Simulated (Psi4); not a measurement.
**SiHCl3 (trichlorosilane): BLYP/def2-SVPD**

Aim: the energy change on altering one bond length of SiHCl3 (trichlorosilane) at BLYP/def2-SVPD, from 2 runs. 

The results are computed with Psi4 1.11.

2 further runs of the same task are left out: 1 that didn't finish, 1 set aside as unsound or not needed. Runs told in other sessions of the task aren't counted.

**The experiment to reproduce.**

From NIST CCCBDB, for the gas: dipole moment 0.86 D.

The runs below are set against these values where they give the same quantity.

**1. The system as given**

SiHCl3: 5 atoms, total charge 0, spin state singlet. As SMILES, `Cl[SiH](Cl)Cl`. Geometry: relaxed at PBE0-D4/def2-TZVP.

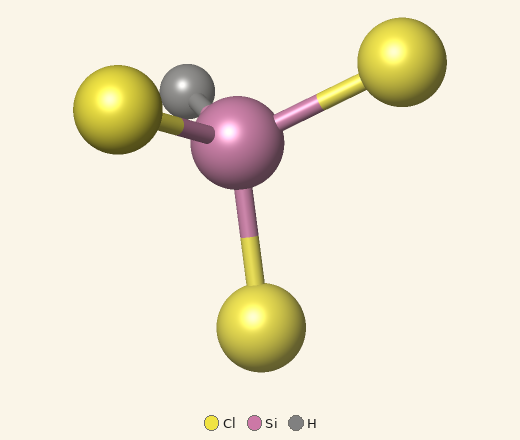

Viewed from a chosen angle; chlorine yellow, silicon pink, hydrogen grey.

**2. The energy at BLYP/def2-SVPD**

Contents of input.dat:

```
memory 2200 MB

molecule mol {
  0 1
  Cl     1.690930    -0.571430     0.891880
  Si    -0.081300    -0.012690     0.075440
  Cl     0.017700     1.933700    -0.491290
  Cl    -0.476020    -1.170520    -1.544190
  H     -1.151310    -0.179060     1.068150
  units angstrom
  symmetry c1
  no_reorient
  no_com
}

set {
  basis def2-SVPD
  puream true
  e_convergence 1e-09
  d_convergence 1e-08
  scf_type pk
  dft_radial_points 99
  dft_spherical_points 590
}

E, wfn = energy('blyp', return_wfn=True)
oeprop(wfn, 'WIBERG_LOWDIN_INDICES', 'MAYER_INDICES', 'LOWDIN_CHARGES')
```

Launch:

```sh
$ psi4 -n 1 input.dat output.dat
```

output.dat, shortened:

```text
[...]
  Running in c1 symmetry.
[...]
  Nuclear repulsion =  338.990847764318517
[...]
  Multiplicity = 1
[...]
  Nalpha       = 33
  Nbeta        = 33
[...]
    Number of basis functions: 113
[...]
   @RKS iter   1: -1670.23256321830127    1.84257e-01   3.43916e-03 DIIS/ADIIS
[...]
   @RKS iter  10: -1670.31325584004321   -3.41061e-12   1.08313e-09 DIIS
[...]
    Orbital Energies [Eh]
    ---------------------
    Doubly Occupied:
       1A   -100.738428     2A   -100.738420     3A   -100.738416
       4A    -65.591295     5A     -9.203152     6A     -9.203151
       7A     -9.203146     8A     -7.039519     9A     -7.039512
      10A     -7.039509    11A     -7.032446    12A     -7.032443
      13A     -7.032415    14A     -7.032412    15A     -7.032401
      16A     -7.032398    17A     -5.169804    18A     -3.593690
      19A     -3.593690    20A     -3.589739    21A     -0.802675
      22A     -0.767004    23A     -0.767003    24A     -0.503479
      25A     -0.395589    26A     -0.395587    27A     -0.390376
      28A     -0.324517    29A     -0.324516    30A     -0.304598
      31A     -0.304596    32A     -0.301376    33A     -0.290461
[...]
  @RKS Final Energy: -1670.31325584004321
   => Energetics <=
    Nuclear Repulsion Energy =            338.9908477643185165
    One-Electron Energy =               -2982.0462395468111936
    Two-Electron Energy =                1078.7728669400796662
    DFT Exchange-Correlation Energy =    -106.0307309976301298
    Empirical Dispersion Energy =           0.0000000000000000
    VV10 Nonlocal Energy =                  0.0000000000000000
    Total Energy =                      -1670.3132558400432117
[...]
 Multipole Moments:
 ------------------------------------------------------------------------------------
     Multipole            Electronic (a.u.)      Nuclear  (a.u.)        Total (a.u.)
 ------------------------------------------------------------------------------------
 L = 1.  Multiply by 2.5417464519 to convert [e a0] to [Debye]
 Dipole X            :        -35.5032677           35.2714736           -0.2317941
 Dipole Y            :         -5.5220492            5.4859316           -0.0361176
 Dipole Z            :         32.9392597          -32.7241794            0.2150803
 Magnitude           :                                                    0.3182648
[...]
```

Run time: 11 s. Hardware: 1 thread of AMD EPYC 9R45 (Zen 5), shared host; peak memory 0.78 GiB.

**3. The distorted shape, same level**

Contents of calc.in:

```
memory 2200 MB

molecule {
  0 1
  Cl
  Si 1 2.029671
  Cl 2 3.6533 1 109.49501
  Cl 2 2.029674 1 109.49703 3 120.05947
  H 2 1.469038 1 109.45023 4 119.97676
  units angstrom
  symmetry c1
  no_reorient
  no_com
}

set globals {
  basis def2-SVPD
  puream true
  e_convergence 1e-09
  d_convergence 1e-08
  scf_type pk
  dft_radial_points 99
  dft_spherical_points 590
}

e_tot = energy('blyp')
```

Launch:

```sh
$ psi4 calc.in calc.out -n 1
```

calc.out, shortened:

```text
[...]
  Running in c1 symmetry.
[...]
  Nuclear repulsion =  282.676155888843880
[...]
  Multiplicity = 1
[...]
  Nalpha       = 33
  Nbeta        = 33
[...]
    Number of basis functions: 113
[...]
   @RKS iter   1: -1669.99399541378739    1.89011e-02   4.45520e-03 DIIS/ADIIS
[...]
   @RKS iter  16: -1670.19653424336389   -7.66249e-11   8.58394e-09 DIIS
[...]
    Orbital Energies [Eh]
    ---------------------
    Doubly Occupied:
       1A   -100.783771     2A   -100.783752     3A   -100.670789
       4A    -65.632307     5A     -9.247880     6A     -9.247874
       7A     -9.131292     8A     -7.084461     9A     -7.084456
      10A     -7.077701    11A     -7.077700    12A     -7.076614
      13A     -7.076595    14A     -6.970418    15A     -6.960068
      16A     -6.960062    17A     -5.210377    18A     -3.634864
      19A     -3.633983    20A     -3.630365    21A     -0.831567
      22A     -0.807149    23A     -0.660044    24A     -0.537718
      25A     -0.429135    26A     -0.423457    27A     -0.378002
      28A     -0.348876    29A     -0.348624    30A     -0.337069
      31A     -0.254915    32A     -0.224901    33A     -0.224824
[...]
  @RKS Final Energy: -1670.19653424336389
   => Energetics <=
    Nuclear Repulsion Energy =            282.6761558888438799
    One-Electron Energy =               -2868.8229360027116854
    Two-Electron Energy =                1021.8128243114350653
    DFT Exchange-Correlation Energy =    -105.8625784409311308
    Empirical Dispersion Energy =           0.0000000000000000
    VV10 Nonlocal Energy =                  0.0000000000000000
    Total Energy =                      -1670.1965342433638853
[...]
 Multipole Moments:
 ------------------------------------------------------------------------------------
     Multipole            Electronic (a.u.)      Nuclear  (a.u.)        Total (a.u.)
 ------------------------------------------------------------------------------------
 L = 1.  Multiply by 2.5417464519 to convert [e a0] to [Debye]
 Dipole X            :          1.7743687           -1.8842051           -0.1098363
 Dipole Y            :          0.6069045            1.7731499            2.3800544
 Dipole Z            :         -1.3002742            0.5248664           -0.7754078
 Magnitude           :                                                    2.5055898
[...]
```

Run time: 14 s. Hardware: 1 thread of AMD EPYC 9R45 (Zen 5), shared host; peak memory 0.76 GiB.

**4. Outcome**

Level: BLYP/def2-SVPD.

| quantity | value |
| --- | --- |
| first shape: total energy | -1670.31326 Eh |
| first shape: dipole moment | 0.81 D |
| first shape: HOMO energy | -7.90 eV |
| first shape: LUMO energy | -1.25 eV |
| first shape: HOMO–LUMO gap | 6.66 eV |
| distorted shape: total energy | -1670.19653 Eh |
| distorted shape: dipole moment | 6.37 D |
| distorted shape: HOMO energy | -6.12 eV |
| distorted shape: LUMO energy | -5.71 eV |
| distorted shape: HOMO–LUMO gap | 0.41 eV |
| energy change with the Si2–Cl3 bond stretched from 2.030 to 3.653 Å | 3.176 eV |

One bond (distorted shape) is far stretched, which a spin-restricted single reference describes badly; a broken-symmetry solution may lie lower. With the Si2–Cl3 bond stretched from 2.030 to 3.653 Å the energy rises by 3.18 eV (73 kcal/mol). The first shape isn't relaxed at this level, so the change isn't measured from a minimum. A restricted reference can't describe the breaking bond well at this length. Experiment gives 0.86 D for the dipole moment (NIST CCCBDB), so the computed value is 0.05 D (6 %) too low.
